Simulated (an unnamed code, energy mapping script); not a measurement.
## Spin model of MnF2 from collinear orders: order 1: parallel, cell A of 12 atoms

unnamed code; PBEsol with U = 4 eV on Mn d, ortho-atomic projectors.

Each cell gets its own parallel run on the same mesh, so that most of the mesh error cancels in the differences.

Contents of input.yaml:

```yaml
crystal:
  lattice:
    - [4.8738, 0.0, 0.0]
    - [0.0, 4.8738, 3.3107]
    - [0.0, -4.8738, 3.3107]
  atoms:
    - { symbol: Mn, position: [0.0, 0.0, 0.0], spin: 4.5 }
    - { symbol: Mn, position: [0.0, 0.5, 0.5], spin: 4.5 }
    - { symbol: Mn, position: [0.5, 0.5, 0.0], spin: 4.5 }
    - { symbol: Mn, position: [0.5, 0.0, 0.5], spin: 4.5 }
    - { symbol: F, position: [0.3053, 0.15265, 0.84735] }
    - { symbol: F, position: [0.3053, 0.65265, 0.34735] }
    - { symbol: F, position: [0.1947, 0.65265, 0.84735] }
    - { symbol: F, position: [0.1947, 0.15265, 0.34735] }
    - { symbol: F, position: [0.6947, 0.34735, 0.65265] }
    - { symbol: F, position: [0.6947, 0.84735, 0.15265] }
    - { symbol: F, position: [0.8053, 0.34735, 0.15265] }
    - { symbol: F, position: [0.8053, 0.84735, 0.65265] }
magnetization:
  spin_polarized: true
kpoints:
  mp_grid: { grid: [6, 5, 5] }
hamiltonian:
  xc: pbesol
  hubbard:
    sites:
      - { species: Mn, l: d, u_eff: 4.0 }
      - { site: 0, l: d, u_eff: 4.0, starting_ns: [{ spin: up, occupation_matrix: mn1_major }, { spin: down, occupation_matrix: mn1_minor }] }
      - { site: 1, l: d, u_eff: 4.0, starting_ns: [{ spin: up, occupation_matrix: mn1_major }, { spin: down, occupation_matrix: mn1_minor }] }
      - { site: 2, l: d, u_eff: 4.0, starting_ns: [{ spin: up, occupation_matrix: mn2_major }, { spin: down, occupation_matrix: mn2_minor }] }
      - { site: 3, l: d, u_eff: 4.0, starting_ns: [{ spin: up, occupation_matrix: mn2_major }, { spin: down, occupation_matrix: mn2_minor }] }
    projectors: ortho-atomic
    occupation_matrices:
      mn1_major:
        matrix:
          - [0.998, 0.0, 0.0, 0.0, 0.001]
          - [0.0, 0.998, 0.001, 0.0, 0.0]
          - [0.0, 0.001, 0.998, 0.0, 0.0]
          - [0.0, 0.0, 0.0, 0.999, 0.0]
          - [0.001, 0.0, 0.0, 0.0, 0.996]
      mn1_minor:
        matrix:
          - [0.041, 0.0, 0.0, 0.0, -0.028]
          - [0.0, 0.049, -0.024, 0.0, 0.0]
          - [0.0, -0.024, 0.049, 0.0, 0.0]
          - [0.0, 0.0, 0.0, 0.023, 0.0]
          - [-0.028, 0.0, 0.0, 0.0, 0.056]
      mn2_major:
        matrix:
          - [0.998, 0.0, 0.0, 0.0, -0.001]
          - [0.0, 0.998, -0.001, 0.0, 0.0]
          - [0.0, -0.001, 0.998, 0.0, 0.0]
          - [0.0, 0.0, 0.0, 0.999, 0.0]
          - [-0.001, 0.0, 0.0, 0.0, 0.996]
      mn2_minor:
        matrix:
          - [0.041, 0.0, 0.0, 0.0, 0.028]
          - [0.0, 0.049, 0.024, 0.0, 0.0]
          - [0.0, 0.024, 0.049, 0.0, 0.0]
          - [0.0, 0.0, 0.0, 0.023, 0.0]
          - [0.028, 0.0, 0.0, 0.0, 0.056]
scf:
  occupations: { method: fermi_dirac, width: 0.05 }
output:
  eigenvalues: true
```

On the command line:

```console
> dft run input.yaml --threads 8 --pin off --max-ram 61440MiB --backend cuda --events-out ev --progress --plain --runs-dir out
```

Q: Predict the spin moment in the sphere.

The site moments add up to 17.45 μB, near the cell's 20.00 μB; the rest lies between the atoms. Symmetry leaves 2 kinds of site among the 12 atoms, and equivalent atoms carry values of equal size.

Spin moment in the sphere by atom:

```
atom  spin moment in the sphere (μB)
 Mn1                            4.23
 Mn2                            4.23
 Mn3                            4.23
 Mn4                            4.23
  F5                            0.07
  F6                            0.07
  F7                            0.07
  F8                            0.07
  F9                            0.07
 F10                            0.07
 F11                            0.07
 F12                            0.07
```

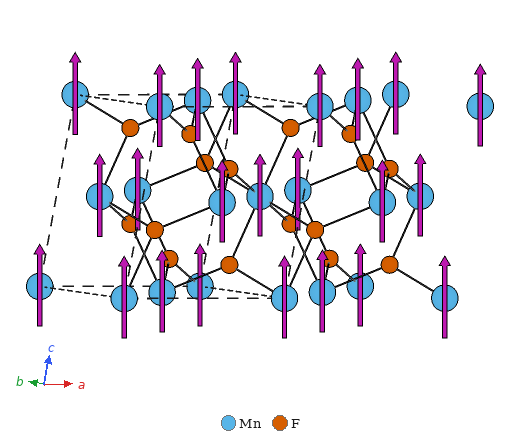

Spin moment in the sphere as arrows, the longest 4.23 μB. Up and down stand for the sign. Arrows give size and sign along the axis of quantisation, drawn up and down the page. Bonds to atoms that aren't drawn are left out. 2×1×1 cells are drawn. Some periodic images of atoms are drawn too.

Wall times in the study that this comes from, which may hold more runs than are used here (unnamed code, PBEsol+U, spin-polarised, MnF2, cutoff 420 eV), all on 1 × NVIDIA GB200 with 8 threads of Arm Neoverse V2, shared host:

| run | atoms | k-mesh | runs | wall time |
| --- | --- | --- | --- | --- |
| SCF and linear-response U | 12 | 4×4×4 | 1 | 25 s |
| SCF | 12 | 6×5×5 | 3 | 2.2 to 2.7 s each |
| SCF | 6 | 8×6×6 | 2 | 1.6 to 2.5 s each |
| SCF | 12 | 6×6×6 | 3 | 1.9 to 3.2 s each |
| SCF | 12 | 8×6×3 | 2 | 2.3 to 2.5 s each |

[Logs and program files are shortened in this print: banners, set-up blocks, solver, clock and traceback lines can be left out without a mark of their own.]

[Logs are printed without paths, hosts, clocks, repeated set-up lines and the standing remarks that a program may print on its own settings, such as how far it seeks lower states.]

[Hosts, paths, dates, database ids (printed as entryN), source tags and the programs' standing remarks are cut or masked in the printed files.]

[Where a cell is said to come from a database of computed structures, the database is the Materials Project.]
